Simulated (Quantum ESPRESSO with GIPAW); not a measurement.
# BPO₄: ³¹P shift tensor and powder pattern

BPO₄ (space group P3₁21, No. 152). The magnetic shielding tensors come from a GIPAW calculation (PBEsol, Quantum ESPRESSO), after the atoms had been relaxed in the given cell. The plot shows what the P site would give in a powder that doesn't spin, from the shielding tensor alone; couplings to other nuclei are left out, and 0.37 ppm of broadening is added. No reference line is used, so all values count from the isotropic shift.

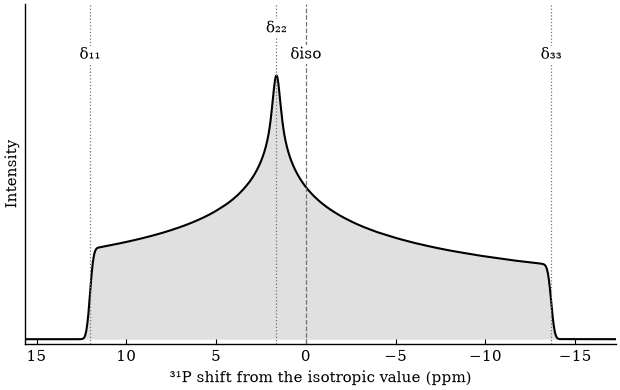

Each P atom has four O at 1.53 to 1.54 Å, all of them bridging. The pattern's two ends give δ₁₁ = 12.0 ppm and δ₃₃ = −13.7 ppm, its peak δ₂₂ = 1.6 ppm. The span is 25.7 ppm. Fast spinning at the magic angle would gather all this into one line at zero, the mean of the three. NMR of BPO₄ has been measured on another structure (I4̄).

Measured cost of this study's runs, whether or not they are used above (PBEsol, BPO4, 18 atoms, k-mesh 4×4×2, cutoff 55 Ry), all on 4 MPI ranks of Arm Neoverse V1, shared host:

| program | run | wall time |
| --- | --- | --- |
| Quantum ESPRESSO's pw.x | SCF | 2.2 min |
| Quantum ESPRESSO's gipaw.x | NMR shieldings | 11 min |

Each time is that of one step. Some steps read the files of earlier runs, which need not all be listed here.

[This study's Quantum ESPRESSO runs used a patched development version (8.0dev).]
